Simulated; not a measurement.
**CH₃F₃O₂W: one molecule under many settings**

Aim: run CH₃F₃O₂W under a spread of inputs, and see what each costs and gives.

Computed with an electronic-structure code, Gaussian basis. Level: the settings change from run to run.

### 1 The molecule

An earlier PBE0-D4 in a triple-zeta def2 set relaxation fixed the geometry. W takes a core potential in def2 sets; no spin-orbit term is included.

SMILES `C[O][W](=[O])([F])([F])[F]`, 10 atoms, charge 0, spin multiplicity 1.

Atoms are counted from 1 here; the program's logs count them from 0.

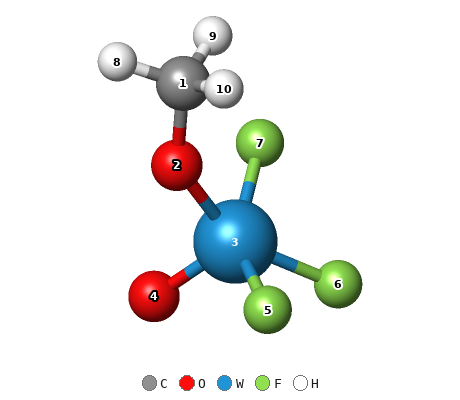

The structure; carbon grey, oxygen red, tungsten blue, fluorine green, hydrogen white; atoms are numbered from 1 in the order of the file.

### 2 PBE0-DH/x2c-TZVPPall

Options: unrestricted orbitals.

Input file in.yaml:

```yaml
crystal:
  periodic: [false, false, false]
  atoms:
    - {symbol: C, position_ang: [0.535370, -1.647639, -0.266129]}
    - {symbol: O, position_ang: [-0.366581, -0.574886, -0.223400]}
    - {symbol: W, position_ang: [-0.510591, 1.215843, 0.176238]}
    - {symbol: O, position_ang: [-2.114556, 1.385463, 0.641654]}
    - {symbol: F, position_ang: [-0.455378, 1.628615, -1.638686]}
    - {symbol: F, position_ang: [0.236050, 2.903239, 0.412720]}
    - {symbol: F, position_ang: [0.462282, 0.821548, 1.726145]}
    - {symbol: H, position_ang: [-0.030532, -2.580131, -0.260852]}
    - {symbol: H, position_ang: [1.188267, -1.609517, 0.610890]}
    - {symbol: H, position_ang: [1.138668, -1.593632, -1.175778]}
basis:
  gaussian: {orbitals: x2c-TZVPPall}
magnetization: {spin_polarized: true, initial_magnetization: 0}
hamiltonian: {xc: {name: PBE0-DH}}
output: {forces: true}
```

On the command line:

```
> dft run in.yaml --threads 4 --pin off --events-out ev --progress --plain --max-ram 11315MiB
```

Log, shortened:

```text
Functional definition: PBE0-DH
  name "PBE0-DH"
  cite "Brémond & Adamo, J. Chem. Phys. 135, 024106 (2011) doi:10.1063/1.3604569"
  cite "Perdew, Burke & Ernzerhof, Phys. Rev. Lett. 77, 3865 (1996) doi:10.1103/PhysRevLett.77.3865"
[...]
2274 factors; integrals over basis functions are off by at most 1.0e-3 eV
[...]
mean field -452650.95893755 eV, -16634.6159231151 hartree, gradient 6.1e-6 eV, S^2 0.000000; 0 other end points of the search recorded, 0 dependent functions left out
29 core orbitals not correlated: weight in the atoms' cores, before any rotation towards them, 1.000 or more for the frozen orbitals, at most 0.000 for the correlated occupied ones
reference -452650.95897334 eV, -16634.6159244303 hartree; 34, 34 occupied and 262, 262 virtual orbitals, 2274 factors
second order -69.83761330 eV of doubles, -0.00000000 eV of singles
[...]
Total energy: -452659.68867500 eV, -16634.9367350492 hartree
Relativity: scalar
Atom 0 at     0.535370    -1.647639    -0.266129 Å, force     0.082716    -0.057081     0.009201 eV/Å
Atom 1 at    -0.366581    -0.574886    -0.223400 Å, force     0.000733     0.460330     0.099845 eV/Å
Atom 2 at    -0.510591     1.215843     0.176238 Å, force    -0.179645    -0.059555     0.053988 eV/Å
Atom 3 at    -2.114556     1.385463     0.641654 Å, force     0.659198    -0.074588    -0.194715 eV/Å
Atom 4 at    -0.455378     1.628615    -1.638686 Å, force    -0.005130    -0.105046     0.497276 eV/Å
Atom 5 at     0.236050     2.903239     0.412720 Å, force    -0.175450    -0.455296    -0.067576 eV/Å
Atom 6 at     0.462282     0.821548     1.726145 Å, force    -0.242440     0.116785    -0.405751 eV/Å
Atom 7 at    -0.030532    -2.580131    -0.260852 Å, force     0.074088     0.161749     0.000261 eV/Å
Atom 8 at     1.188267    -1.609517     0.610890 Å, force    -0.109077     0.005927    -0.138786 eV/Å
Atom 9 at     1.138668    -1.593632    -1.175778 Å, force    -0.104993     0.006774     0.146256 eV/Å
Dipole moment:     0.327157    -0.756179    -0.168607 e Å
```

Wall time 2.3 min (4 threads of Arm Neoverse V1, shared host); peak memory 2.7 GiB.

Largest force 0.691 eV/Å, dipole 4.04 D, ⟨S²⟩ 0.000.

### 3 revPBE/def2-TZVPP

This run has multiplicity 3, restricted open-shell orbitals, D3(BJ) with three-body dispersion, high accuracy, the search for lower states set to full.

in.yaml, as its differences from that of step 2:

```diff
@@ -14,5 +14,6 @@
 basis:
-  gaussian: {orbitals: x2c-TZVPPall}
-magnetization: {spin_polarized: true, initial_magnetization: 0}
-hamiltonian: {xc: {name: PBE0-DH}}
-output: {forces: true}
+  gaussian: {orbitals: def2-TZVPP}
+magnetization: {spin_polarized: false, initial_magnetization: 2}
+hamiltonian: {xc: {name: revPBE}, dispersion: d3bjatm}
+accuracy: high
+scf: {lower_state_search: full}
```

Launched as before.

Log, shortened:

```text
Functional definition: revPBE
  name "revPBE"
  cite "Zhang & Yang, Phys. Rev. Lett. 80, 890 (1998) doi:10.1103/PhysRevLett.80.890"
  cite "Perdew, Burke & Ernzerhof, Phys. Rev. Lett. 77, 3865 (1996) doi:10.1103/PhysRevLett.77.3865"
[...]
5017 factors; integrals over basis functions are off by at most 5.5e-8 eV
[...]
mean field -15162.61812707 eV, -557.2159385780 hartree, gradient 3.5e-8 eV, S^2 2.000000; 20 other end points of the search recorded, 0 dependent functions left out
reference -15162.61813358 eV, -557.2159388174 hartree; 34, 32 occupied and 250, 252 virtual orbitals, 5017 factors
Total energy: -15163.10530568 eV, -557.2338420618 hartree
```

It took 3.1 min on 4 threads of Arm Neoverse V1, shared host; peak memory 2.5 GiB.

### 4 wB97X/def2-TZVPP

This run has coordinates scaled by 1.25, a grid of angular degree 11, the search for lower states set to off.

Input file in.yaml:

```yaml
crystal:
  periodic: [false, false, false]
  atoms:
    - {symbol: C, position_ang: [0.669212, -2.059549, -0.332661]}
    - {symbol: O, position_ang: [-0.458226, -0.718608, -0.279250]}
    - {symbol: W, position_ang: [-0.638238, 1.519803, 0.220297]}
    - {symbol: O, position_ang: [-2.643194, 1.731828, 0.802067]}
    - {symbol: F, position_ang: [-0.569223, 2.035768, -2.048357]}
    - {symbol: F, position_ang: [0.295063, 3.629048, 0.515900]}
    - {symbol: F, position_ang: [0.577852, 1.026935, 2.157681]}
    - {symbol: H, position_ang: [-0.038165, -3.225164, -0.326065]}
    - {symbol: H, position_ang: [1.485334, -2.011897, 0.763613]}
    - {symbol: H, position_ang: [1.423336, -1.992040, -1.469723]}
basis:
  gaussian: {orbitals: def2-TZVPP, final_grid: {core_spheres: 5, valence_spheres: 4, degree: 11}}
hamiltonian: {xc: {name: wB97X}}
scf: {lower_state_search: off}
```

Launched as before.

Log, shortened:

```text
Functional definition: wB97X
  name "wB97X"
  cite "Chai & Head-Gordon, J. Chem. Phys. 128, 084106 (2008) doi:10.1063/1.2834918"
  cite "Becke, J. Chem. Phys. 107, 8554 (1997) doi:10.1063/1.475007"
[...]
  # The coefficients of nought are those of the uniform gas.
[...]
      + exact_x_lr(omega)
[...]
      + integral(e_c_pw_opposite_spin*poly(b97_u_opposite, 1, cos1, cos2, cos3, cos4))
[...]
1467 factors; their error is unknown
313 factors; integrals over basis functions are off by at most 1.7e-5 eV
[...]
mean field -15151.20780648 eV, -556.7966170307 hartree, gradient 6.6e-6 eV, S^2 0.000000; 0 other end points of the search recorded, 0 dependent functions left out
reference -15151.20777469 eV, -556.7966158624 hartree; 33, 33 occupied and 251, 251 virtual orbitals, 1467 factors
Total energy: -15151.20777469 eV, -556.7966158624 hartree
Checks for a lower state left out: stability, starts, cluster_reference, orbital_swaps, neighbouring_geometries, increment
```

Wall time 8 s (4 threads of Arm Neoverse V1, shared host); peak memory 0.84 GiB.

### 5 wPBEh/def2-TZVPP

Input file in.yaml:

```yaml
crystal:
  periodic: [false, false, false]
  atoms:
    - {symbol: C, position_ang: [0.535370, -1.647639, -0.266129]}
    - {symbol: O, position_ang: [-0.366581, -0.574886, -0.223400]}
    - {symbol: W, position_ang: [-0.510591, 1.215843, 0.176238]}
    - {symbol: O, position_ang: [-2.114556, 1.385463, 0.641654]}
    - {symbol: F, position_ang: [-0.455378, 1.628615, -1.638686]}
    - {symbol: F, position_ang: [0.236050, 2.903239, 0.412720]}
    - {symbol: F, position_ang: [0.462282, 0.821548, 1.726145]}
    - {symbol: H, position_ang: [-0.030532, -2.580131, -0.260852]}
    - {symbol: H, position_ang: [1.188267, -1.609517, 0.610890]}
    - {symbol: H, position_ang: [1.138668, -1.593632, -1.175778]}
basis:
  gaussian: {orbitals: def2-TZVPP}
hamiltonian: {xc: {name: wPBEh}}
output: {forces: true}
```

Launched as before.

Log, shortened:

```text
Functional definition: wPBEh
  name "wPBEh"
  cite "Heyd, Scuseria & Ernzerhof, J. Chem. Phys. 118, 8207 (2003) doi:10.1063/1.1564060"
  cite "Krukau, Vydrov, Izmaylov & Scuseria, J. Chem. Phys. 125, 224106 (2006) doi:10.1063/1.2404663"
  cite "Heyd & Scuseria, J. Chem. Phys. 120, 7274 (2004) doi:10.1063/1.1668634"
  cite "Ernzerhof & Perdew, J. Chem. Phys. 109, 3313 (1998) doi:10.1063/1.476928"
  cite "Perdew, Burke & Ernzerhof, Phys. Rev. Lett. 77, 3865 (1996) doi:10.1103/PhysRevLett.77.3865"
  parent pbe
[...]
1527 factors; their error is unknown
114 factors; integrals over basis functions are off by at most 3.5e-7 eV
[...]
mean field -15156.90976899 eV, -557.0061602879 hartree, gradient 5.0e-5 eV, S^2 0.000000; 0 other end points of the search recorded, 0 dependent functions left out
[...]
Atom 0 at     0.535370    -1.647639    -0.266129 Å, force     0.024145    -0.048300    -0.007552 eV/Å
Atom 1 at    -0.366581    -0.574886    -0.223400 Å, force     0.032125    -0.040812    -0.014664 eV/Å
Atom 2 at    -0.510591     1.215843     0.176238 Å, force    -0.171887     0.054721     0.050810 eV/Å
Atom 3 at    -2.114556     1.385463     0.641654 Å, force     0.049637     0.000335    -0.014538 eV/Å
Atom 4 at    -0.455378     1.628615    -1.638686 Å, force     0.017383     0.006719    -0.020826 eV/Å
Atom 5 at     0.236050     2.903239     0.412720 Å, force     0.034010     0.021020    -0.002304 eV/Å
Atom 6 at     0.462282     0.821548     1.726145 Å, force     0.024895     0.000657     0.009665 eV/Å
Atom 7 at    -0.030532    -2.580131    -0.260852 Å, force     0.024691     0.023398    -0.001250 eV/Å
Atom 8 at     1.188267    -1.609517     0.610890 Å, force    -0.018119    -0.007208    -0.030511 eV/Å
Atom 9 at     1.138668    -1.593632    -1.175778 Å, force    -0.016879    -0.010530     0.031170 eV/Å
Dipole moment:     0.362243    -0.741520    -0.176167 e Å
```

Wall time 8 s (4 threads of Arm Neoverse V1, shared host); peak memory 0.96 GiB.

Largest force 0.187 eV/Å, dipole 4.05 D.

### 6 PBE-QIDH/def2-TZVPD

Set apart from the defaults: multiplicity 3.

in.yaml, as its differences from that of step 5:

```diff
@@ -14,4 +14,4 @@
 basis:
-  gaussian: {orbitals: def2-TZVPP}
-hamiltonian: {xc: {name: wPBEh}}
-output: {forces: true}
+  gaussian: {orbitals: def2-TZVPD}
+magnetization: {spin_polarized: true, initial_magnetization: 2}
+hamiltonian: {xc: {name: PBE-QIDH}}
```

Launched as before.

Log, shortened:

```text
Functional definition: PBE-QIDH
  name "PBE-QIDH"
  cite "Brémond, Sancho-García, Pérez-Jiménez & Adamo, J. Chem. Phys. 141, 031101 (2014) doi:10.1063/1.4890314"
  cite "Perdew, Burke & Ernzerhof, Phys. Rev. Lett. 77, 3865 (1996) doi:10.1103/PhysRevLett.77.3865"
[...]
2110 factors; integrals over basis functions are off by at most 8.4e-4 eV
[...]
mean field -15127.31678786 eV, -555.9186382904 hartree, gradient 9.9e-6 eV, S^2 2.089745; 8 other end points of the search recorded, 0 dependent functions left out
6 core orbitals not correlated: weight in the atoms' cores, before any rotation towards them, 1.000 or more for the frozen orbitals, at most 0.000 for the correlated occupied ones
reference -15127.31680954 eV, -555.9186390870 hartree; 28, 26 occupied and 273, 275 virtual orbitals, 2110 factors
second order -54.21455626 eV of doubles, -0.00000000 eV of singles
Total energy: -15145.38832830 eV, -556.5827551519 hartree
```

Run time: 89 s. Hardware: 4 threads of Arm Neoverse V1, shared host; peak memory 1.6 GiB.

⟨S²⟩ 2.090.

(Part 1 of 2 ends here.)
